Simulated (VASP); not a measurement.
# Pb: density of states

Lead (Pb) in the cubic space group Fm3̄m, a = 4.950 Å. Computed with LDA in VASP (12 × 12 × 12 k-points). Zero is the Fermi level.

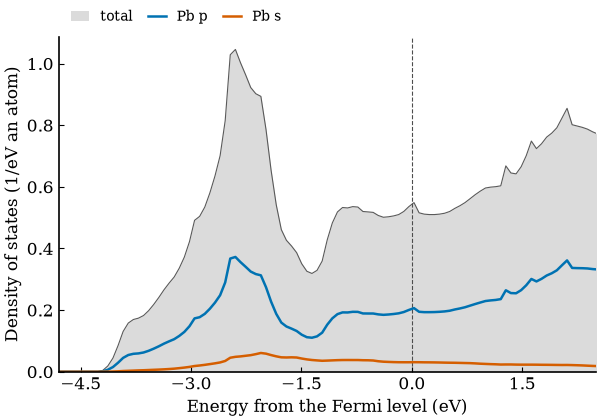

At the Fermi level there are 0.55 states per eV and atom. Free of electron–phonon enhancement, the electronic heat capacity that goes with it has γ = 1.3 mJ/(mol K²). The filled states reach without a break from zero down to about −4.2 eV and hold 2 electrons an atom. The run's other 12 electrons an atom lie deeper. What lies between the atoms' spheres is in the total alone. Spin–orbit coupling is left out; with Pb in the crystal it would split and shift some of these bands.

The run (VASP, SCF and DOS, LDA, Pb, 1 atom, k-mesh 12×12×12, cutoff 400 eV) took 13 s on 2 MPI ranks of AMD EPYC 7R43 (Zen 3), shared host.
